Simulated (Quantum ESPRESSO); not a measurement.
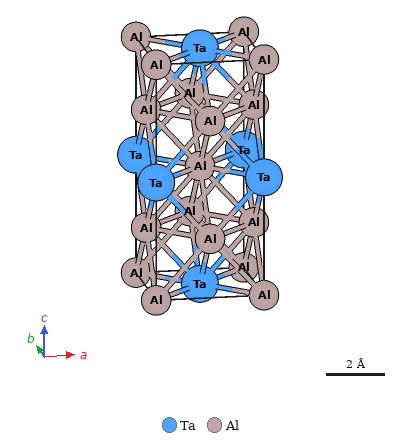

*The input geometry (ball-and-stick view of the cell 2 times as large as that of the calculation, set on its symmetry axes, seen slightly off an axis). An atom can appear more than once, as a periodic image.*

Near neighbours in the periodic cell (some may lie outside the picture): Ta has 12 Al at 2.72 to 2.87 Å; Al has 8 Al at 2.72 to 2.87 Å and 4 Ta at 2.72 to 2.87 Å.

## Band-structure run, with input and output: TaAl3

- system: TaAl3 (I4/mmm, 4 atoms in the cell)
- method: Kohn-Sham DFT of a periodic cell, PBEsol, GBRV 1.5 PBEsol, no spin polarisation (Quantum ESPRESSO 7.5)

The structure derives from an entry of the Crystallography Open Database.

### The input
```
&CONTROL
  calculation = 'scf'
  prefix = 'pwscf'
  outdir = './tmp'
  pseudo_dir = './pseudo'
  tprnfor = .true.
  tstress = .true.
  disk_io = 'low'
/
&SYSTEM
  ibrav = 0
  celldm(1) = 8
  nat = 4
  ntyp = 2
  ecutwfc = 56
  ecutrho = 448
  nbnd = 18
  occupations = 'smearing'
  smearing = 'fd'
  degauss = 0.00367493
/
&ELECTRONS
  conv_thr = 8d-10
  electron_maxstep = 120
  mixing_beta = 0.5
/
ATOMIC_SPECIES
Ta   180.9479 ta_pbesol_v1.uspp.F.UPF
Al    26.9815 al_pbesol_v1.uspp.F.UPF
CELL_PARAMETERS alat
 -0.4536759993695   0.4536759993695   1.0086649405956
  0.4536759993695  -0.4536759993695   1.0086649405956
  0.4536759993695   0.4536759993695  -1.0086649405956
ATOMIC_POSITIONS crystal
Ta     0.5000000000    0.5000000000    0.0000000000
Al     0.2500000000    0.7500000000    0.5000000000
Al     0.7500000000    0.2500000000    0.5000000000
Al     0.0000000000    0.0000000000    0.0000000000
K_POINTS automatic
10 10 10 0 0 0
```

### File bands.in
```
&CONTROL
  calculation = 'bands'
  prefix = 'pwscf'
  outdir = './tmp'
  pseudo_dir = './pseudo'
  disk_io = 'low'
  verbosity = 'high'
/
&SYSTEM
  ibrav = 0
  celldm(1) = 8
  nat = 4
  ntyp = 2
  ecutwfc = 56
  ecutrho = 448
  nbnd = 18
  occupations = 'smearing'
  smearing = 'fd'
  degauss = 0.00367493
/
&ELECTRONS
  conv_thr = 1d-08
  electron_maxstep = 120
  mixing_beta = 0.5
  diago_full_acc = .true.
  startingwfc = 'random'
/
ATOMIC_SPECIES
Ta   180.9479 ta_pbesol_v1.uspp.F.UPF
Al    26.9815 al_pbesol_v1.uspp.F.UPF
CELL_PARAMETERS alat
 -0.4536759993695   0.4536759993695   1.0086649405956
  0.4536759993695  -0.4536759993695   1.0086649405956
  0.4536759993695   0.4536759993695  -1.0086649405956
ATOMIC_POSITIONS crystal
Ta     0.5000000000    0.5000000000    0.0000000000
Al     0.2500000000    0.7500000000    0.5000000000
Al     0.7500000000    0.2500000000    0.5000000000
Al     0.0000000000    0.0000000000    0.0000000000
K_POINTS crystal
60
 0.0000000000  0.0000000000  0.0000000000 1
 0.0000000000  0.0000000000  0.0625000000 1
 0.0000000000  0.0000000000  0.1250000000 1
 0.0000000000  0.0000000000  0.1875000000 1
 0.0000000000  0.0000000000  0.2500000000 1
 0.0000000000  0.0000000000  0.3125000000 1
 0.0000000000  0.0000000000  0.3750000000 1
 0.0000000000  0.0000000000  0.4375000000 1
 0.0000000000  0.0000000000  0.5000000000 1
-0.1011504367  0.1011504367  0.5000000000 1
-0.1410353930  0.1410353930  0.4601150437 1
-0.1809203493  0.1809203493  0.4202300873 1
-0.2208053057  0.2208053057  0.3803451310 1
-0.2606902620  0.2606902620  0.3404601747 1
-0.3005752183  0.3005752183  0.3005752183 1
-0.2630033160  0.2630033160  0.2630033160 1
-0.2254314137  0.2254314137  0.2254314137 1
-0.1878595115  0.1878595115  0.1878595115 1
-0.1502876092  0.1502876092  0.1502876092 1
-0.1127157069  0.1127157069  0.1127157069 1
-0.0751438046  0.0751438046  0.0751438046 1
-0.0375719023  0.0375719023  0.0375719023 1
 0.0000000000  0.0000000000  0.0000000000 1
 0.1000000000  0.1000000000 -0.1000000000 1
 0.2000000000  0.2000000000 -0.2000000000 1
 0.3000000000  0.3000000000 -0.3000000000 1
 0.4000000000  0.4000000000 -0.4000000000 1
 0.5000000000  0.5000000000 -0.5000000000 1
 0.4601150437  0.5398849563 -0.4601150437 1
 0.4202300873  0.5797699127 -0.4202300873 1
 0.3803451310  0.6196548690 -0.3803451310 1
 0.3404601747  0.6595398253 -0.3404601747 1
 0.3005752183  0.6994247817 -0.3005752183 1
 0.2003834789  0.6329498544 -0.2003834789 1
 0.1001917394  0.5664749272 -0.1001917394 1
 0.0000000000  0.5000000000  0.0000000000 1
 0.0357142857  0.4642857143  0.0357142857 1
 0.0714285714  0.4285714286  0.0714285714 1
 0.1071428571  0.3928571429  0.1071428571 1
 0.1428571429  0.3571428571  0.1428571429 1
 0.1785714286  0.3214285714  0.1785714286 1
 0.2142857143  0.2857142857  0.2142857143 1
 0.2500000000  0.2500000000  0.2500000000 1
 0.3125000000  0.3125000000  0.1622123908 1
 0.3750000000  0.3750000000  0.0744247817 1
 0.4375000000  0.4375000000 -0.0133628275 1
 0.5000000000  0.5000000000 -0.1011504367 1
 0.5000000000  0.5000000000 -0.1454670548 1
 0.5000000000  0.5000000000 -0.1897836730 1
 0.5000000000  0.5000000000 -0.2341002911 1
 0.5000000000  0.5000000000 -0.2784169093 1
 0.5000000000  0.5000000000 -0.3227335274 1
 0.5000000000  0.5000000000 -0.3670501456 1
 0.5000000000  0.5000000000 -0.4113667637 1
 0.5000000000  0.5000000000 -0.4556833819 1
 0.5000000000  0.5000000000 -0.5000000000 1
 0.0000000000  0.0000000000  0.5000000000 1
 0.0833333333  0.0833333333  0.4166666667 1
 0.1666666667  0.1666666667  0.3333333333 1
 0.2500000000  0.2500000000  0.2500000000 1
```

Machine: 2 threads of Arm Neoverse V1, 24 GiB of memory available, shared host.

Launch command:
```bash
OMP_NUM_THREADS=1 mpirun -n 2 pw.x -nk 2 -in pw.in > pw.out
OMP_NUM_THREADS=1 mpirun -n 2 pw.x -nk 2 -in bands.in > bands.out
```

### Output
```
This program is part of the open-source Quantum ESPRESSO suite
     for quantum simulation of materials; please cite
         "P. Giannozzi et al., J. Phys.:Condens. Matter 21 395502 (2009);
         "P. Giannozzi et al., J. Phys.:Condens. Matter 29 465901 (2017);
         "P. Giannozzi et al., J. Chem. Phys. 152 154105 (2020);
          URL
     in publications or presentations arising from this work. More details at

     Message from routine setup:
     using ibrav=0 with symmetry is DISCOURAGED, use correct ibrav instead

     K-points division:     npool     =       2
     Subspace diagonalization in iterative solution of the eigenvalue problem:
     a serial algorithm will be used

     G-vector sticks info
     --------------------
     sticks:   dense  smooth     PW     G-vecs:    dense   smooth      PW
     Sum        2957    1475    517                68107    24103    4871

     Using Slab Decomposition

     bravais-lattice index     =            0
     lattice parameter (alat)  =       8.0000  a.u.
     unit-cell volume          =     425.1758 (a.u.)^3
     number of atoms/cell      =            4
     number of atomic types    =            2
     number of electrons       =        22.00
     number of Kohn-Sham states=           18
     kinetic-energy cutoff     =      56.0000  Ry
     charge density cutoff     =     448.0000  Ry
     scf convergence threshold =      8.0E-10
     mixing beta               =       0.5000
     number of iterations used =            8  plain     mixing
     Exchange-correlation= SLA  PW   PSX  PSC
                           (   1   4  10   8   0   0   0)

     celldm(1)=   8.000000  celldm(2)=   0.000000  celldm(3)=   0.000000
     celldm(4)=   0.000000  celldm(5)=   0.000000  celldm(6)=   0.000000

     crystal axes: (cart. coord. in units of alat)
               a(1) = (  -0.453676   0.453676   1.008665 )
               a(2) = (   0.453676  -0.453676   1.008665 )
               a(3) = (   0.453676   0.453676  -1.008665 )

     reciprocal axes: (cart. coord. in units 2 pi/alat)
               b(1) = (  0.000000  1.102108  0.495705 )
               b(2) = (  1.102108  0.000000  0.495705 )
               b(3) = (  1.102108  1.102108  0.000000 )

     PseudoPot. # 1 for Ta read from file:
     ta_pbesol_v1.uspp.F.UPF
     Pseudo is Ultrasoft + core correction, Zval = 13.0
     Generated by new atomic code, or converted to UPF format
     Using radial grid of  921 points,  7 beta functions with:
                l(1) =   0
                l(2) =   0
                l(3) =   1
                l(4) =   1
                l(5) =   2
                l(6) =   2
                l(7) =   3
     Q(r) pseudized with  6 coefficients,  rinner =    1.300   1.300   1.300
                                                       1.300   1.300   1.300
                                                       1.300

     PseudoPot. # 2 for Al read from file:
     al_pbesol_v1.uspp.F.UPF
     Pseudo is Ultrasoft + core correction, Zval =  3.0
     Generated by new atomic code, or converted to UPF format
     Using radial grid of  893 points,  3 beta functions with:
                l(1) =   0
                l(2) =   1
                l(3) =   2
     Q(r) pseudized with  8 coefficients,  rinner =    0.900   0.900   0.900
                                                       0.900   0.900

     atomic species   valence    mass     pseudopotential
     Ta               13.00   180.94790     Ta( 1.00)
     Al                3.00    26.98150     Al( 1.00)

     16 Sym. Ops., with inversion, found

   Cartesian axes

     site n.     atom                  positions (alat units)
         1        Ta     tau(   1) = (   0.0000000   0.0000000   1.0086649  )
         2        Al     tau(   2) = (   0.4536760   0.0000000   0.5043325  )
         3        Al     tau(   3) = (   0.0000000   0.4536760   0.5043325  )
         4        Al     tau(   4) = (   0.0000000   0.0000000   0.0000000  )

     number of k points=   102  Fermi-Dirac smearing, width (Ry)=  0.0037

     Number of k-points >= 100: set verbosity='high' to print them.

     Dense  grid:    68107 G-vectors     FFT dimensions: (  72,  72,  72)

     Smooth grid:    24103 G-vectors     FFT dimensions: (  45,  45,  45)

     Initial potential from superposition of free atoms

     starting charge      21.9919, renormalised to      22.0000

     negative rho (up, down):  9.363E-02 0.000E+00
     Starting wfcs are   25 randomized atomic wfcs

     Self-consistent Calculation

     iteration #  1     ecut=    56.00 Ry     beta= 0.50
     Davidson diagonalization with overlap
     ethr =  1.00E-02,  avg # of iterations =  3.6

     Threshold (ethr) on eigenvalues was too large:
     Diagonalizing with lowered threshold

     Davidson diagonalization with overlap
     ethr =  2.00E-04,  avg # of iterations =  3.1

     negative rho (up, down):  9.603E-02 0.000E+00

     total energy              =    -161.84074994 Ry
     estimated scf accuracy    <       0.04597698 Ry

     iteration #  2     ecut=    56.00 Ry     beta= 0.50
     Davidson diagonalization with overlap
     ethr =  2.09E-04,  avg # of iterations =  1.0

     negative rho (up, down):  9.813E-02 0.000E+00

     total energy              =    -161.83951198 Ry
     estimated scf accuracy    <       0.00772635 Ry

     iteration #  3     ecut=    56.00 Ry     beta= 0.50
     Davidson diagonalization with overlap
     ethr =  3.51E-05,  avg # of iterations =  3.4

     negative rho (up, down):  9.838E-02 0.000E+00

     total energy              =    -161.84005730 Ry
     estimated scf accuracy    <       0.00063455 Ry

     iteration #  4     ecut=    56.00 Ry     beta= 0.50
     Davidson diagonalization with overlap
     ethr =  2.88E-06,  avg # of iterations =  4.9

     negative rho (up, down):  9.870E-02 0.000E+00

     total energy              =    -161.84015675 Ry
     estimated scf accuracy    <       0.00011044 Ry

     iteration #  5     ecut=    56.00 Ry     beta= 0.50
     Davidson diagonalization with overlap
     ethr =  5.02E-07,  avg # of iterations =  2.0

     negative rho (up, down):  9.871E-02 0.000E+00

     total energy              =    -161.84016508 Ry
     estimated scf accuracy    <       0.00001021 Ry

     iteration #  6     ecut=    56.00 Ry     beta= 0.50
     Davidson diagonalization with overlap
     ethr =  4.64E-08,  avg # of iterations =  1.5

     negative rho (up, down):  9.872E-02 0.000E+00

     total energy              =    -161.84016596 Ry
     estimated scf accuracy    <       0.00000055 Ry

     iteration #  7     ecut=    56.00 Ry     beta= 0.50
     Davidson diagonalization with overlap
     ethr =  2.49E-09,  avg # of iterations =  2.8

     negative rho (up, down):  9.871E-02 0.000E+00

     total energy              =    -161.84016615 Ry
     estimated scf accuracy    <       0.00000025 Ry

     iteration #  8     ecut=    56.00 Ry     beta= 0.50
     Davidson diagonalization with overlap
     ethr =  1.13E-09,  avg # of iterations =  1.8

     negative rho (up, down):  9.871E-02 0.000E+00

     End of self-consistent calculation

     Number of k-points >= 100: set verbosity='high' to print the bands.

     the Fermi energy is    11.6806 ev

!    total energy              =    -161.84016620 Ry
     estimated scf accuracy    <          4.7E-10 Ry
     smearing contrib. (-TS)   =      -0.00044407 Ry
     internal energy E=F+TS    =    -161.83972213 Ry

     The total energy is F=E-TS. E is the sum of the following terms:
     one-electron contribution =     -38.54705045 Ry
     hartree contribution      =      27.97806839 Ry
     xc contribution           =     -54.96229045 Ry
     ewald contribution        =     -96.30844962 Ry

     convergence has been achieved in   8 iterations

     negative rho (up, down):  9.871E-02 0.000E+00

     Forces acting on atoms (cartesian axes, Ry/au):

     atom    1 type  1   force =     0.00000000    0.00000000    0.00000000
     atom    2 type  2   force =     0.00000000   -0.00000000    0.00000000
     atom    3 type  2   force =     0.00000000    0.00000000    0.00000000
     atom    4 type  2   force =    -0.00000000   -0.00000000    0.00000000

     Total force =     0.000000     Total SCF correction =     0.000000

     Computing stress (Cartesian axis) and pressure

     negative rho (up, down):  9.871E-02 0.000E+00
          total   stress  (Ry/bohr**3)                   (kbar)     P=      -16.36
  -0.00010737  -0.00000000  -0.00000000          -15.79       -0.00       -0.00
   0.00000000  -0.00010737  -0.00000000            0.00      -15.79       -0.00
  -0.00000000  -0.00000000  -0.00011885           -0.00       -0.00      -17.48

=------------------------------------------------------------------------------=
   JOB DONE.
=------------------------------------------------------------------------------=
```

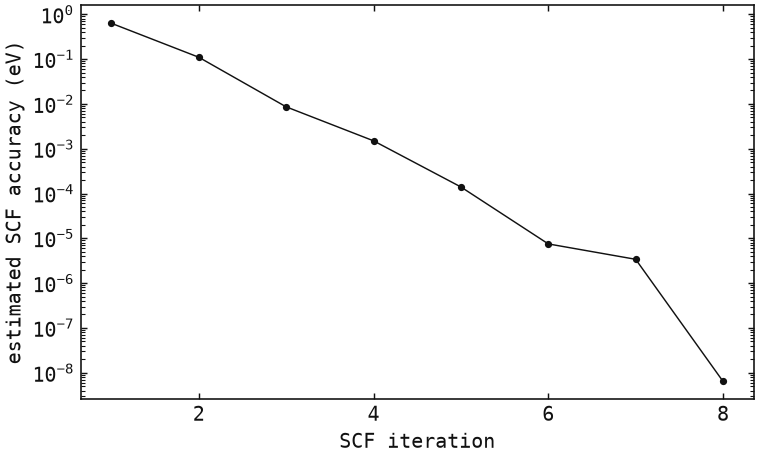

*Convergence of the self-consistent field: estimated SCF accuracy against the iteration.*

The field takes 8 iterations in all.

### Results in brief

```csv
quantity,value
outcome,converged
space group (tolerance 0.01 Å),I4/mmm (139)
electrons treated,22
free energy,−2201.9476 eV
Fermi energy,11.681 eV
gap on the k-point mesh,none (metallic)
pressure,−1.64 GPa
largest force (length of the vector),under 0.001 eV/Å
wall time,1.9 min (CPU time 3.9 min)
peak memory,0.68 GiB
```

Notes on the run: negative rho. Spin–orbit coupling is left out, which matters for Ta.
